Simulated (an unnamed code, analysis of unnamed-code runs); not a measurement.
# Local vibrational mode of the Li vacancy with H in LiTaO3 (PBE), part 2 of 2

Subject: Li vacancy with H in LiTaO3. Wanted: its local vibrational mode, in one set-up (PBE, 80-site cell, PBE lattice, 420 eV, k: the single point 1/4 1/4 1/4, anharmonic cut along the mode). The model is a cell of 80 host atoms with 1 Li taken out and 1 H put in. The frequencies come from force constants among the defect atom and its neighbours, with the masses of the isotopes named.

unnamed code; PBE, 80-site cell, PBE lattice, 420 eV, k: the single point 1/4 1/4 1/4, anharmonic cut along the mode.

So far: The starting structure; Relaxation, charge 0.

## Step 2: Relaxation, charge 0 (continued)

Level of this step: plane-wave PAW DFT, PBE; relaxation of all atoms of a defect supercell (unnamed code).

Step by step:

```csv
step,energy less that of the first step (eV),largest force component (eV/Å)
1,0.0000,2.7634
2,-0.8863,1.3034
3,-0.9898,0.7215
4,-1.0469,0.2475
5,-1.0694,0.2913
6,-1.0758,0.1562
7,-1.0542,0.2449
8,-1.0795,0.0374
9,-1.0797,0.0183
10,-1.0799,0.0102
11,-1.0800,0.0036
```

Relaxation step 7 was tried and not accepted.

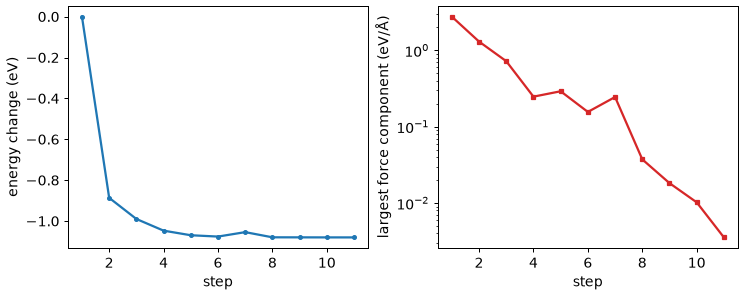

Energy and largest force along the relaxation.

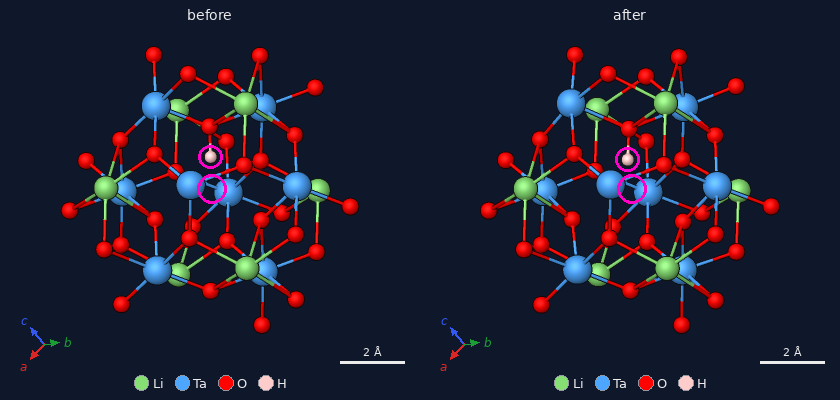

Before and after: the atoms that start within 5 Å of the centre. H80, which moves most, is ringed if it is among them. A ring with no atom in it marks the empty centre.

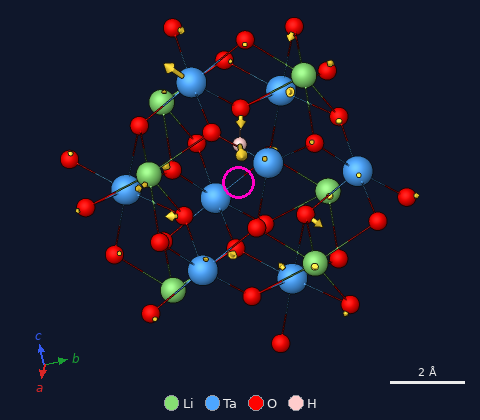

Displacements in the relaxation from the typed sites near the centre, exaggerated; the longest in the cell stands for 0.28 Å. A ring marks the centre wherever it is empty.

The atoms that moved most (Å, from the sites as typed, ahead of the random displacement):

```csv
atom,dx,dy,dz,length
H80,0.093,0.068,0.253,0.278
Ta13,0.079,-0.129,0.085,0.174
Li62,-0.013,0.002,0.118,0.118
Li1,-0.016,-0.099,0.008,0.100
O37,0.048,0.070,0.017,0.087
O65,-0.027,0.080,0.019,0.087
O56,0.072,-0.038,0.023,0.085
Ta34,-0.045,0.026,-0.055,0.076
```

The atoms nearest to the centre after the run:

| atom | distance (Å) |
| --- | --- |
| H80 | 1.071 |
| O37 | 1.986 |
| O56 | 2.136 |
| O65 | 2.146 |
| O60 | 2.382 |
| O68 | 2.391 |
| O39 | 2.400 |
| Ta64 | 3.039 |
| Ta3 | 3.046 |
| Ta54 | 3.050 |

Neighbours of the added atoms: H80: O37 0.98, O56 2.57, Ta13 2.63 Å.

Read from the output:

```
free energy : -189334.9177 eV
```

The relaxation ends 13 meV an atom lower than the displaced start, with a largest force component of 0.0036 eV/Å.

## Step 3: Local vibrational modes

A local mode lives on the defect and the atoms next to it, so only the sites listed in the input are displaced, which costs far fewer SCF runs than the whole cell would.

This step: plane-wave PAW DFT, PBE; finite-displacement force constants among the atoms nearest to a defect, the others at rest.

modes/input.yaml

```yaml
crystal:
  lattice:
    - [5.19154988, 2.99734268, 9.28150886]
    - [-5.19154988, 2.99734268, 9.28150886]
    - [0.0, -5.99468547, 9.28150882]
  atoms:
    - { symbol: Li, position: [0.351827788, 0.35525996, 0.370058383] }
    - { symbol: Li, position: [0.113340438, 0.106627771, 0.104226862] }
    - { symbol: Ta, position: [0.499672572, 0.500184332, 0.500714198] }
[... 30 atom lines left out ...]
    - { symbol: Ta, position: [0.24477885, 0.753720673, 0.744980359] }
[... 2 atom lines left out ...]
    - { symbol: O, position: [0.449561994, 0.63660239, 0.811585774] }
[... 1 atom line left out ...]
    - { symbol: O, position: [0.379397614, 0.6931157, 0.567502254] }
[... 14 atom lines left out ...]
    - { symbol: Ta, position: [0.746245604, 0.253848999, 0.747383509] }
[... 1 atom line left out ...]
    - { symbol: O, position: [0.824282767, 0.432457202, 0.641662888] }
[... 3 atom lines left out ...]
    - { symbol: O, position: [0.565240129, 0.382524796, 0.692694039] }
[... 3 atom lines left out ...]
    - { symbol: Ta, position: [0.746662993, 0.746160867, 0.255157817] }
    - { symbol: O, position: [0.639036257, 0.826617694, 0.432298018] }
[... 1 atom line left out ...]
    - { symbol: O, position: [0.939304874, 0.636132562, 0.319645299] }
    - { symbol: O, position: [0.691417352, 0.565767841, 0.381854972] }
[... 11 atom lines left out ...]
    - { symbol: H, position: [0.544079863, 0.627627238, 0.71858609] }
basis:
  ecutwfc: 420
  xc_grid: 2
hamiltonian:
  xc: pbe
kpoints:
  mp_grid: { grid: [1, 1, 1], shift: [0.25, 0.25, 0.25] }
scf:
  occupations: { method: fermi_dirac, width: 0.01 }
  max_iter: 120
output: {}
checkpoint:
  read: "../relax.run"
phonons:
  supercell: [1, 1, 1]
  displaced_sites: [12, 36, 55, 64, 79]
```

Started as:

```bash
dft run input.yaml --threads 4 --pin off --max-ram 7536MiB --backend cpu --events-out ev --progress --plain --runs-dir out
```

Numbers of over 12 decimals in the logs are rounded to 6 here.

The log of the run:

```text
[...]
Crystal: 80 atoms, lattice volume = 866.569 Å³
Basis set: ecut = 420 eV, 16993 PW (Γ), exchange–correlation on 150×150×150 points (8 copies of the dense FFT grid, shifted against one another)
Bands: 351, of which v1, the nominal top of the filled ones, is band 271 counted from 1 (270 counted from 0)
Symmetry: 1 space group operations
k-points: 1
[...]
iter 1 solved again at ethr=5.62e-12 eV; its pass at ethr=3.10e-3 eV (dr2=3.05e-8 eV) is discarded
[...]
SCF iter   5: F=-189334.917694 eV  HF=-189334.917694 eV  |F-HF|=0.00e0  |Δ(HF+E_count)|=  2.91e-11  Δρ=6.49e-8  dr2=2.86e-11  ethr=1.00e-12  ⟨swp⟩=5.0  Hψ=1072  notcnv=0
SCF 1 converged in 5 iterations: F = -189334.917694 eV  dr2 = 2.86e-11
[...]
SCF 2 converged in 9 iterations: F = -189334.917625 eV  dr2 = 3.64e-12
[...]
symmetry images taken by strict's conditions (phonons.symmetry_images: auto; settled by no image being taken that strict refuses)
  force constants formed among 5 of 80 sites (Ta 12, O 36, O 55, O 64, H 79); the other 75 at rest. The modes move the named sites alone.
  the frequencies, the zero-point energy and the sums are of the block with the acoustic sum rule laid on its rows. Row sums over every site: 1.4e-4 eV/Å² at the most
  transpose residual: 4.5e-4 eV/Å²
  largest component of a force at the reference: 3.5e-3 eV/Å on a named site, 3.2e-3 eV/Å on a site at rest
  frequencies among the named sites at Γ of the cell (cm⁻¹): 189.31 208.17 219.35 244.32 294.80 299.92 339.32 357.06 361.60 490.63 504.14 698.48 702.79 951.18 3589.88
  unstable modes among the named sites: 0
  frequencies as built, with no sum rule (cm⁻¹): 189.31 208.17 219.35 244.31 294.80 299.92 339.32 357.06 361.60 490.62 504.13 698.48 702.79 951.16 3589.88
  zero-point energy: 0.585885 eV/cell   skipped modes (ω ≤ 0): 0
  not written: the harmonic force-constant file, the file of eigenvectors (these modes' are written with the force constants), the density of states and the dispersion, which are of every site
[key lines of the parts left out:]
SCF converged after 5 iterations
Free energy (F): -189334.917694 eV
Fermi energy:    9.278748 eV
```

It took 9.9 min on 4 threads of Arm Neoverse V1, shared host; peak memory 1.9 GiB.

In the SCF lines HF is the Harris–Foulkes energy and dr2 the Hartree energy of the density residual, in eV; the loop may stop once dr2 is under the threshold and the program's other checks hold. Hψ counts applications of the Hamiltonian.

This step gave:

```yaml
free_energy: -189334.9177 eV
```

The modes with the largest weight on the probed atoms (the light atom of a pair), for the masses of each isotope. Modes of the displaced atoms (local only where they lie over the host's phonons):

| isotopes | mode (cm⁻¹) | share of the defect atoms |
| --- | --- | --- |
| H | 3590 | 0.942 |
| H | 951.3 | 0.923 |
| H | 504.2 | 0.851 |
| D | 2612 | 0.889 |
| D | 710.8 | 0.574 |
| D | 390 | 0.565 |

## Step 4: Point 1 along the mode

A light atom samples the curved part of its well, so the energy is mapped along the mode and the one-dimensional Schrödinger equation solved on it.

This step: plane-wave PAW DFT, PBE; single point of a defect supercell.

cut0/input.yaml

```yaml
crystal:
  lattice:
    - [5.19154988, 2.99734268, 9.28150886]
    - [-5.19154988, 2.99734268, 9.28150886]
    - [0.0, -5.99468547, 9.28150882]
  atoms:
    - { symbol: Li, position: [0.351827788, 0.35525996, 0.370058383] }
    - { symbol: Li, position: [0.113340438, 0.106627771, 0.104226862] }
    - { symbol: Ta, position: [0.499672572, 0.500184332, 0.500714198] }
[... 30 atom lines left out ...]
    - { symbol: Ta, position: [0.24477885, 0.753720673, 0.744980359] }
[... 2 atom lines left out ...]
    - { symbol: O, position: [0.451248807, 0.636448848, 0.809922685] }
[... 1 atom line left out ...]
    - { symbol: O, position: [0.379397614, 0.6931157, 0.567502254] }
[... 14 atom lines left out ...]
    - { symbol: Ta, position: [0.746245604, 0.253848999, 0.747383509] }
[... 1 atom line left out ...]
    - { symbol: O, position: [0.824261786, 0.432473119, 0.641666289] }
[... 3 atom lines left out ...]
    - { symbol: O, position: [0.565240129, 0.382524796, 0.692694039] }
[... 3 atom lines left out ...]
    - { symbol: Ta, position: [0.746662993, 0.746160867, 0.255157817] }
    - { symbol: O, position: [0.639041312, 0.826598922, 0.432308829] }
[... 1 atom line left out ...]
    - { symbol: O, position: [0.939304874, 0.636132562, 0.319645299] }
    - { symbol: O, position: [0.691417352, 0.565767841, 0.381854972] }
[... 11 atom lines left out ...]
    - { symbol: H, position: [0.516949581, 0.630058649, 0.745388821] }
basis:
  ecutwfc: 420
  xc_grid: 2
hamiltonian:
  xc: pbe
kpoints:
  mp_grid: { grid: [1, 1, 1], shift: [0.25, 0.25, 0.25] }
scf:
  occupations: { method: fermi_dirac, width: 0.01 }
  max_iter: 120
output:
  forces: true
checkpoint:
  read: "../relax.run"
```

The log of the run:

```text
[...]
Warning: checkpoint.read: the run can stay near the saved state's solution: 5 site(s) moved relative to the saved geometry (max |Δs| = 2.713e-2 fractional); [...]
[...]
Crystal: 80 atoms, lattice volume = 866.569 Å³
Basis set: ecut = 420 eV, 16993 PW (Γ), exchange–correlation on 150×150×150 points (8 copies of the dense FFT grid, shifted against one another)
Bands: 351, of which v1, the nominal top of the filled ones, is band 271 counted from 1 (270 counted from 0)
Symmetry: 1 space group operations
[...]
k-points: 1
[...]
SCF iter   4: F=—  HF=-189330.427723 eV  |F-HF|=—  |Δ(HF+E_count)|=   4.13e-3  Δρ=3.76e-4  dr2=1.02e-3  ethr=3.37e-6  ⟨swp⟩=3.0  Hψ=471  notcnv=0  defer=24
automatic band count: iteration 4 solves 314 bands in place of 351: the levels show a gap, and the empty bands left out lie too high to hold charge; the band table lists the bands solved (type scf.n_extra_bands for more)
[...]
Internal energy: -189330.428098 eV  (E = F + TS)
E sigma→0 (E₀):  -189330.428098 eV
Fermi energy:    9.271056 eV
[...]
--- Forces (eV/Å), atoms counted from 1 ---
  atom   1  Li    -0.00024563    -0.00849349     0.00067895
  atom   2  Li     0.00053803     0.00056787     0.00016494
  [... 31 atoms left out ...]
  atom  34  Ta    -0.15852722    -0.01824387    -0.08570739
  [... 1 atom left out ...]
  atom  36  O      0.02094333    -0.05715271    -0.02073806
  atom  37  O    -24.48068313   -37.05169322     3.14939732
  [... 1 atom left out ...]
  atom  39  O     -0.01949953    -0.04453720     0.05073916
  [... 15 atoms left out ...]
  atom  55  O     -0.08040347    -0.00636248     0.02790195
  atom  56  O      0.10335723     0.02285939     0.00942306
  [... 3 atoms left out ...]
  atom  60  O     -0.00422471    -0.01613949    -0.00919616
  [... 4 atoms left out ...]
  atom  65  O     -0.06698017     0.06096717     0.01493236
  [... 2 atoms left out ...]
  atom  68  O     -0.00338569     0.00562896    -0.02268119
  [... 11 atoms left out ...]
  atom  80  H     24.55749085    37.18366050    -3.16179599
  max |Σ_I F_I| component: 5.96e-5 eV/Å
[key lines of the parts left out:]
SCF converged after 10 iterations
Free energy (F): -189330.428098 eV
```

The job ended after 24 s (4 threads; peak memory 1.8 GiB; 91 s of CPU time).

This step gave:

| Property | Result |
| --- | --- |
| free energy | -189330.4281 eV |

The other runs of this kind differ in structure, charge or spin alone:

```
                   run    outcome  energy less the first (eV)  moment (μB)  time
point 1 along the mode  converged                      0.0000         0.00  24 s
point 2 along the mode  converged                     -2.5995         0.00  22 s
point 3 along the mode  converged                     -3.7657         0.00  21 s
point 4 along the mode  converged                     -4.3402         0.00  22 s
point 5 along the mode  converged                     -4.3837         0.00  22 s
point 6 along the mode  converged                     -4.1300         0.00  21 s
point 7 along the mode  converged                     -3.8221         0.00  19 s
point 8 along the mode  converged                     -3.4347         0.00  20 s
point 9 along the mode  converged                     -3.0425         0.00  22 s
```

## Step 5: Anharmonic fundamental

Analysis of the runs above: one-dimensional Schroedinger equation on a polynomial through PBE energies along the local mode.

It gives:

| Item | Value |
| --- | --- |
| stretch | 3420 cm⁻¹ |
| stretch harmonic | 3590 cm⁻¹ |

Energy against normal coordinate:

| normal coordinate (amu½ Å) | energy (eV) |
| --- | --- |
| -0.291 | 4.49 |
| -0.213 | 1.89 |
| -0.145 | 0.724 |
| -0.073 | 0.149 |
| 0.000 | 0 |
| 0.073 | 0.106 |
| 0.145 | 0.360 |
| 0.213 | 0.668 |
| 0.291 | 1.05 |
| 0.368 | 1.45 |

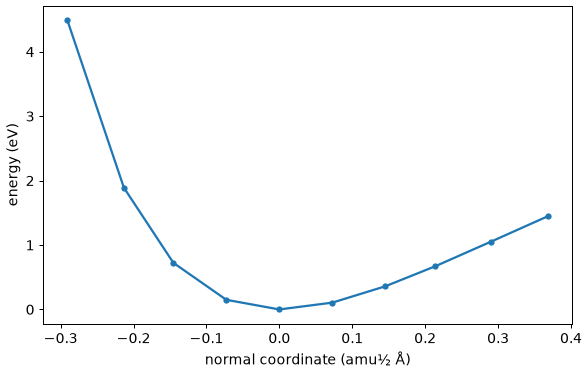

Energy, plotted against normal coordinate.

## Step 6: Results

```
distance from the defect atom to its nearest neighbour : 0.978 Å
O-H stretch, 1H                                        : 3420 cm⁻¹
time of the whole chain                                : 17 min on 4 threads
```

In words: O-H stretch, 1H: computed 3420 cm⁻¹, measured 3475 cm⁻¹; 55 cm⁻¹ (2 %) below the measurement. The anharmonic cut moves the O-H stretch, 1H from 3590 to 3420 cm⁻¹; a straight cut leaves out the coupling to the other modes. Only the named neighbours move, so modes near the host's band are approximate.

[Logs are printed without paths, hosts, clocks, repeated set-up lines and the standing remarks that a program may print on its own settings, such as how far it seeks lower states.]

[Hosts, paths, dates, database ids (printed as entryN), source tags and the programs' standing remarks are cut or masked in the printed files.]

[For some hosts the program warned that the k-mesh of the response run may be too coarse for force constants and the static dielectric constant; such warnings are not shown here.]
